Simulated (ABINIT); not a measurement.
# A GW chain in ABINIT: Ca2Sn (Fm-3m), part 2 of 2

Wanted: ground state, empty states, screening and self-energy for Ca2Sn (Fm-3m).

ABINIT 10.8.3; PBEsol and many-body steps on it, plane waves. Known limits of the many-body steps: not at the basis limit; exchange with frozen shells missing; mesh may overstate the screening; screening head approximate; coarse k mesh.

So far. Step 2 (Ground state): The gap is indirect, with the least direct gap 0.07 eV higher. Step 3 (Empty states on the mesh, 2×2×2 mesh, 154 bands): On this mesh the gap is 0.519 eV.

### Step 4. Screening, 2×2×2 mesh, 140 bands, screening to 98 eV

The RPA dielectric matrix is built and inverted for each q.

This step: RPA screening on PBEsol with spin-orbit coupling, plane waves, norm-conserving pseudopotentials.

Input file run.abi:

```
acell 3*1.0 Angstrom
rprim 
  0.000000000000 3.780530860000 3.780530860000
  3.780530860000 0.000000000000 3.780530860000
  3.780530860000 3.780530860000 0.000000000000
ntypat 2
znucl 20 50
natom 3
typat 1 1 2
xred 
  0.750000000000 0.750000000000 0.750000000000
  0.250000000000 0.250000000000 0.250000000000
  0.000000000000 0.000000000000 0.000000000000
pp_dirpath "pseudos"
pseudos "Ca.upf, Sn.upf"
ecut 32
nspinor 2
ngkpt 2 2 2
nshiftk 1
shiftk 0 0 0
kptopt 1
chksymbreak 0
istwfk *1
occopt 1
irdwfk 1
optdriver 3
nband 140
ecuteps 3.6
inclvkb 0
awtr 1
symchi 1
indata_prefix "in"
outdata_prefix "out"
tmpdata_prefix "tmp"
```

The run is started by

```bash
> OMP_NUM_THREADS=1 mpirun -n 4 abinit run.abi > log
```

Numbers of over 12 decimals in the logs are rounded to 6 here.

The program printed:

```text
.Version 10.8.3 of ABINIT. v10.8.2 released Aug 2026.

 Symmetries : space group Fm -3 m (#225); Bravais cF (face-center cubic)
[... echo of the input left out ...]
== DATASET  1 ==================================================================
-   mpi_nproc: 4, omp_nthreads: 1 (-1 if OMP is not activated)

--- !DatasetInfo
iteration_state: {dtset: 1, }
dimensions: {natom: 3, nkpt: 3, mband: 140, nsppol: 1, nspinor: 2, nspden: 1, mpw: 6346, }
cutoff_energies: {ecut:  32.0, pawecutdg:  -1.0, }
electrons: {nelect:   3.40000000E+01, charge:   0.00000000E+00, occopt:   1.00000000E+00, tsmear:   1.00000000E-02, }

 SCREENING: Calculation of the susceptibility and dielectric matrices

 Based on a program developped by R.W. Godby, V. Olevano, G. Onida, and L. Reining.
 Incorporated in ABINIT by V. Olevano, G.-M. Rignanese, and M. Torrent.
.Using double precision arithmetic ; gwpc =  8

[... cell and pseudopotentials left out ...]
--------------------------------------------------------------------------------

 ==== K-mesh for the wavefunctions ====
 Number of points in the irreducible wedge :     3
[... list of points left out ...]
 Together with 48 symmetry operations and time-reversal symmetry
 yields     8 points in the full Brillouin Zone.

 ==== Q-mesh for the screening function ====
 Number of points in the irreducible wedge :     3
[... list of points left out ...]
 Together with 48 symmetry operations and time-reversal symmetry
 yields     8 points in the full Brillouin Zone.

 setmesh: FFT mesh size selected  =    36x   36x   36
          total number of points  =        46656

 vcoul_init : cutoff-mode = AUXILIARY_FUNCTION
 q-points for optical limit:   1
     1)      0.000010    0.000020    0.000030

- screening: taking advantage of time-reversal symmetry
- Maximum band index for partially occupied states nbvw = 34
- Remaining bands to be divided among processors   nbcw = 106
- Number of bands treated by each node ~26

 Number of electrons calculated from density =   34.0000; Expected =   34.0000
 average of density, n =  0.046622
 r_s =    1.7236
 omega_plasma =   20.8282 [eV]

 calculating chi0 at frequencies [eV] :
  1    0.000000E+00    0.000000E+00
  2    0.000000E+00    2.082824E+01

--------------------------------------------------------------------------------
  q-point number  1        q = ( 0.000000, 0.000000, 0.000000) [r.l.u.]
--------------------------------------------------------------------------------
[... chi0 elements left out ...]
 For q-point:  0.000010 0.000020 0.000030
  dielectric constant =  36.7700
  dielectric constant without local fields =  46.9761

  Average fulfillment of the sum rule on Im[epsilon] for q-point    1 :     47.58  [%]
[... wings left out ...]
  q-point number  2        q = ( 0.500000, 0.000000, 0.000000) [r.l.u.]
--------------------------------------------------------------------------------
[... chi0 elements left out ...]
  Average fulfillment of the sum rule on Im[epsilon] for q-point    2 :     54.39  [%]

 [... 1 further q-points ...]
```

Wall time 18 s (4 MPI ranks of Arm Neoverse V2, shared host); peak memory 1.5 GiB.

This step gave:

```yaml
eps_infinity_with_local_fields_on_this_mesh_along_the_program_s_q_direction: 36.77
the_same_without_local_fields: 46.98
plasma_frequency: 20.83 eV
plane_waves_in_the_screening_matrix: 259
```

Local fields lower ε∞ by 22 %. On a Γ-centred mesh this coarse the value itself is usually too large, while a short band sum pulls it down.

### Step 5. Self-energy, 2×2×2 mesh, 140 bands, screening to 98 eV

The self-energy is evaluated for the states that the input lists, and the levels follow from it, in one-shot runs by the linearised quasiparticle equation.

This step: G0W0 on PBEsol with spin-orbit coupling, plane waves, norm-conserving pseudopotentials.

run.abi: that of step 4 with these lines changed.

```diff
@@ -25,8 +25,19 @@
 irdwfk 1
-optdriver 3
+optdriver 4
 nband 140
+gwcalctyp 0
+ecutsigx 32
+symsigma 0
+nkptgw 3
+kptgw 
+  0.5000000000 0.0000000000 0.0000000000
+  0.5000000000 0.5000000000 0.0000000000
+  0.0000000000 0.0000000000 0.0000000000
+bdgw 
+  31 38
+  31 38
+  31 40
 ecuteps 3.6
-inclvkb 0
-awtr 1
-symchi 1
+irdscr 1
+ppmodel 1
 indata_prefix "in"
```

The program printed:

```text
.Version 10.8.3 of ABINIT. v10.8.2 released Aug 2026.

 Symmetries : space group Fm -3 m (#225); Bravais cF (face-center cubic)
[... echo of the input left out ...]
== DATASET  1 ==================================================================
-   mpi_nproc: 4, omp_nthreads: 1 (-1 if OMP is not activated)

--- !DatasetInfo
iteration_state: {dtset: 1, }
dimensions: {natom: 3, nkpt: 3, mband: 140, nsppol: 1, nspinor: 2, nspden: 1, mpw: 6346, }
cutoff_energies: {ecut:  32.0, pawecutdg:  -1.0, }
electrons: {nelect:   3.40000000E+01, charge:   0.00000000E+00, occopt:   1.00000000E+00, tsmear:   1.00000000E-02, }

 SIGMA: Calculation of the GW corrections

 Based on a program developped by R.W. Godby, V. Olevano, G. Onida, and L. Reining.
 Incorporated in ABINIT by V. Olevano, G.-M. Rignanese, and M. Torrent.
.Using double precision arithmetic ; gwpc =  8

[... cell and pseudopotentials left out ...]
--------------------------------------------------------------------------------

 ==== K-mesh for the wavefunctions ====
 Number of points in the irreducible wedge :     3
[... list of points left out ...]
 Together with 48 symmetry operations and time-reversal symmetry
 yields     8 points in the full Brillouin Zone.

 ==== Q-mesh for screening function ====
 Number of points in the irreducible wedge :     3
[... list of points left out ...]
 Together with 48 symmetry operations and time-reversal symmetry
 yields     8 points in the full Brillouin Zone.

 vcoul_init : cutoff-mode = AUXILIARY_FUNCTION
 q-points for optical limit:   1
     1)      0.000010    0.000020    0.000030
 setmesh: FFT mesh size selected  =    54x   54x   54
          total number of points  =       157464

 Number of electrons calculated from density =   34.0000; Expected =   34.0000
 average of density, n =  0.046622
 r_s =    1.7236
 omega_plasma =   20.8282 [eV]

 === KS Band Gaps ===
  >>>> For spin  1
   Minimum direct gap =   0.5935 [eV], located at k-point      :   0.5000  0.5000  0.0000
   Fundamental gap    =   0.5188 [eV], Top of valence bands at :   0.5000  0.0000  0.0000
                                       Bottom of conduction at :   0.5000  0.5000  0.0000
 SIGMA fundamental parameters:
 PLASMON POLE MODEL  1
 number of plane-waves for SigmaX                 6231
 number of plane-waves for SigmaC and W            259
 number of plane-waves for wavefunctions          6231
 number of bands                                   140
 number of independent spin polarizations            1
 number of spinorial components                      2
 number of k-points in IBZ                           3
 number of q-points in IBZ                           3
 number of symmetry operations                      48
 number of k-points in BZ                            8
 number of q-points in BZ                            8
 number of frequencies for dSigma/dE                 9
 frequency step for dSigma/dE [eV]                0.25
 number of omega for Sigma on real axis              0
 max omega for Sigma on real axis  [eV]           0.00
 zcut for avoiding poles [eV]                     0.10

 EPSILON^-1 parameters (SCR file):
 dimension of the eps^-1 matrix on file            259
 dimension of the eps^-1 matrix used               259
 number of plane-waves for wavefunctions          6231
 number of bands                                   140
 number of q-points in IBZ                           3
 number of frequencies                               2
 number of real frequencies                          1
 number of imag frequencies                          1

 matrix elements of self-energy operator (all in [eV])

 Perturbative Calculation

--- !SelfEnergy_ee
iteration_state: {dtset: 1, }
kpoint     : [   0.500,    0.000,    0.000, ]
spin       : 1
KS_gap     :    2.187
QP_gap     :    3.121
Delta_QP_KS:    0.935
data: !SigmaeeData |
     Band     E0 <VxcDFT>   SigX SigC(E0)      Z dSigC/dE  Sig(E)    E-E0       E
       31   3.342 -10.376 -11.731   1.359   0.774  -0.292 -10.373   0.003   3.345
       32   3.342 -10.376 -11.731   1.359   0.774  -0.292 -10.373   0.003   3.345
       33   3.555 -10.336 -11.531   1.238   0.774  -0.291 -10.303   0.033   3.589
       34   3.555 -10.336 -11.531   1.238   0.774  -0.291 -10.303   0.034   3.589
       35   5.742 -10.078  -4.874  -3.936   0.763  -0.310  -9.110   0.968   6.710
       36   5.742 -10.078  -4.874  -3.936   0.763  -0.310  -9.110   0.968   6.710
       37   5.745 -10.270  -4.946  -3.979   0.761  -0.314  -9.247   1.024   6.769
       38   5.745 -10.270  -4.946  -3.979   0.761  -0.314  -9.247   1.024   6.769

--- !SelfEnergy_ee
iteration_state: {dtset: 1, }
kpoint     : [   0.500,    0.500,    0.000, ]
spin       : 1
KS_gap     :    0.594
QP_gap     :    1.296
Delta_QP_KS:    0.702
data: !SigmaeeData |
     Band     E0 <VxcDFT>   SigX SigC(E0)      Z dSigC/dE  Sig(E)    E-E0       E
       31   3.292  -9.888 -11.638   1.489   0.776  -0.289 -10.091  -0.202   3.089
       32   3.292  -9.888 -11.638   1.489   0.776  -0.289 -10.090  -0.202   3.089
[...]
--- !SelfEnergy_ee
iteration_state: {dtset: 1, }
kpoint     : [   0.000,    0.000,    0.000, ]
spin       : 1
KS_gap     :    1.744
QP_gap     :    2.055
Delta_QP_KS:    0.311
data: !SigmaeeData |
     Band     E0 <VxcDFT>   SigX SigC(E0)      Z dSigC/dE  Sig(E)    E-E0       E
[...]
36   5.078  -8.508  -4.511  -3.435   0.784  -0.275  -8.067   0.441   5.518
       37   5.334 -11.391  -5.594  -4.052   0.760  -0.316 -10.066   1.325   6.660
       38   5.334 -11.391  -5.594  -4.053   0.760  -0.316 -10.066   1.325   6.659
       39   5.334 -11.391  -5.594  -4.052   0.760  -0.316 -10.065   1.325   6.660
       40   5.334 -11.391  -5.594  -4.053   0.760  -0.316 -10.066   1.325   6.659

 New Fermi energy :        1.500422E-01 Ha ,    4.082857E+00 eV

 === QP Band Gaps ===
  >>>> For spin  1
   Minimum direct gap =   1.2958 [eV], located at k-point      :   0.5000  0.5000  0.0000
   Fundamental gap    =   0.9886 [eV], Top of valence bands at :   0.5000  0.0000  0.0000
                                       Bottom of conduction at :   0.5000  0.5000  0.0000

== END DATASET(S) ==============================================================
================================================================================

 -outvars: echo values of variables after computation  --------
           etotal      0.0000000000E+00
            nband         140
             nkpt           3
          spgroup         225
 [... the other variables as echoed above ...]

 Calculation completed.
```

Run time: 57 s. Hardware: 4 MPI ranks; peak memory 1.8 GiB.

This step gave:

* G0W0 gap on the points computed: 0.988 eV
* starting gap on the mesh: 0.5186 eV
* k of the valence top: 0.5, 0, 0
* k of the conduction bottom: 0.5, 0.5, 0
* Z at the valence top: 0.774
* Z at the conduction bottom: 0.782
* least direct G0W0 gap on the computed points: 1.296 eV

The gap on the mesh goes from 0.52 eV to 0.99 eV, a correction of +0.47 eV.

Limits: finite bands, cutoff and mesh; exchange with frozen shells missing; screening head approximate; coarse k mesh. v1 is the top filled band, c1 the lowest empty one. The levels before and after the correction (eV, zero at the valence-band top of each column):

|  | conduction bottom | valence top |
| --- | --- | --- |
| Kohn-Sham | 0.52 | 0.00 |
| G0W0 | 0.99 | 0.00 |

|  | level | energy (eV) |
| --- | --- | --- |
| Kohn-Sham | (0.5 0 0) v3 | -0.213 |
| Kohn-Sham | (0.5 0 0) v2-v1 | 0.000 |
| Kohn-Sham | (0.5 0 0) c1-c2 | 2.186 |
| Kohn-Sham | (0.5 0 0) c3 | 2.190 |
| Kohn-Sham | (0.5 0.5 0) v3 | -0.263 |
| Kohn-Sham | (0.5 0.5 0) v2-v1 | -0.075 |
| Kohn-Sham | (0.5 0.5 0) c1-c2 | 0.519 |
| Kohn-Sham | (0.5 0.5 0) c3 | 1.407 |
| G0W0 | (0.5 0 0) v3 | -0.244 |
| G0W0 | (0.5 0 0) v2-v1 | 0.000 |
| G0W0 | (0.5 0 0) c1-c2 | 3.121 |
| G0W0 | (0.5 0 0) c3 | 3.180 |
| G0W0 | (0.5 0.5 0) v3 | -0.500 |
| G0W0 | (0.5 0.5 0) v2-v1 | -0.308 |
| G0W0 | (0.5 0.5 0) c1-c2 | 0.988 |
| G0W0 | (0.5 0.5 0) c3 | 2.321 |

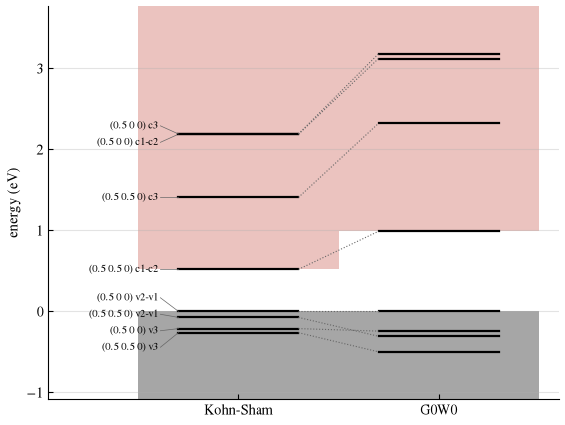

Levels before and after the correction. Shaded: valence and conduction bands.

### Step 6. Where the time went

Times are wall times on 4 MPI ranks of Arm Neoverse V2, shared host, good to a factor of about two.

| step | time | share | memory (GiB) |
| --- | --- | --- | --- |
| ground state | 86 s | 35 % | 0.51 |
| empty states on the mesh | 87 s | 35 % | 0.46 |
| screening | 18 s | 7 % | 1.5 |
| self-energy | 57 s | 23 % | 1.8 |

### Step 7. What came out

| Quantity | Value |
| --- | --- |
| PBEsol gap | 0.52 eV, indirect |
| G0W0 gap on the mesh | 0.99 eV |
| GW settings | 2×2×2 mesh, 140 bands, screening to 98 eV, Godby-Needs plasmon pole |
| known limits | not at the basis limit; exchange with frozen shells missing; mesh may overstate the screening; screening head approximate; coarse k mesh |

**Reading.** G0W0 moves the gap on the mesh from 0.52 eV to 0.99 eV (+0.47 eV), with Z of 0.77 and 0.78 at the edges. Local fields lower the RPA ε∞ on this mesh from 46.98 to 36.77; a Γ-centred mesh this coarse tends to raise both, most where the direct gap is narrow, while a short band sum lowers them. Bands and cutoff are finite, so the gap is not at the basis limit. The miss can reach some tenths of an eV and take either sign; the mesh is an error of its own. The 2×2×2 mesh is coarse for this cell, which bears on the long-range parts of exchange and screening. The norm-conserving file of at least one element keeps a d shell over frozen s and p shells of the same row. Exchange with those shells is missing from the self-energy, an error of 0.3 to 0.9 eV in cases checked, whose sign depends on which edge lies on those atoms. The RPA ε∞ on this mesh reaches over 25; with a narrow direct gap a coarse mesh can overstate it, and the correction is then too small. The long-wavelength limit of the screening leaves out the non-local commutator, which shifts ε∞.

[Paths, hosts, dates, memory and timing lines, banners, echoed tables and standing remarks are left out of the program output.]

[Logs are printed without paths, hosts, clocks, repeated set-up lines and the standing remarks that a program may print on its own settings, such as how far it seeks lower states.]

[Runs of the session that timed out or met a known fault of the program may be left out.]

[Hosts, paths, dates, database ids (printed as entryN), source tags and the programs' standing remarks are cut or masked in the printed files.]

[G0W0 gaps are taken among the corrected bands and points alone; a level outside them can change the order at an edge.]

[Where the unnamed code stands beside ABINIT at settings called matched, ABINIT's density can come from a denser mesh and the files from another edition; pairs whose starting gaps differed by over 0.03 eV were left out, so agreement reads better than it is.]
